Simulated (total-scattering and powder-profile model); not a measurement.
# Reading crystallite size from peak widths: Cs₂CuF₆

Cs₂CuF₆ in the cubic space group Fm3̄m, a = 8.873 Å. The lines were simulated for Cu Kα₁ and Kα₂ radiation with everything equal but the crystallites: large ones, ones of 30 nm and 5 nm, and ones with a microstrain of 0.4 %. The left panel shows the shape that the simulation gives one line, without its neighbours; the right one shows the widths of all lines. All widths are those of the Kα₁ line alone; the Kα₂ line beside it widens the peak that is measured.

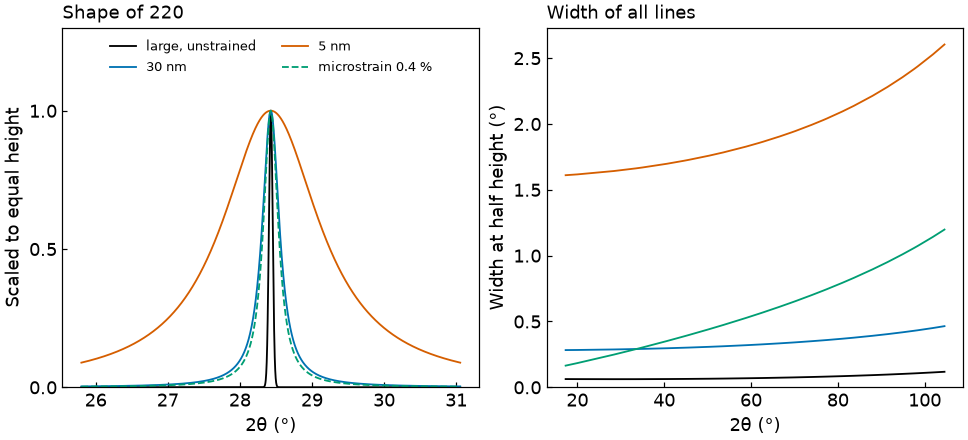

(220) at 28.4° is 0.061° wide for large, unstrained crystallites, which is the instrument's share, and 1.642° for crystallites of 5 nm. Scherrer's formula D = 0.9λ/(β cos θ), with the difference of 1.581° as β, gives 5.2 nm, close to the 5 nm put in. Microstrain, a spread of the lattice constants, broadens lines by 4ε tan θ and so acts most at high angles (0.164° to 1.197° wide over this range at 0.4 %), while the size broadens them by 1/cos θ, nearly evenly at low angles. That difference tells the two apart.
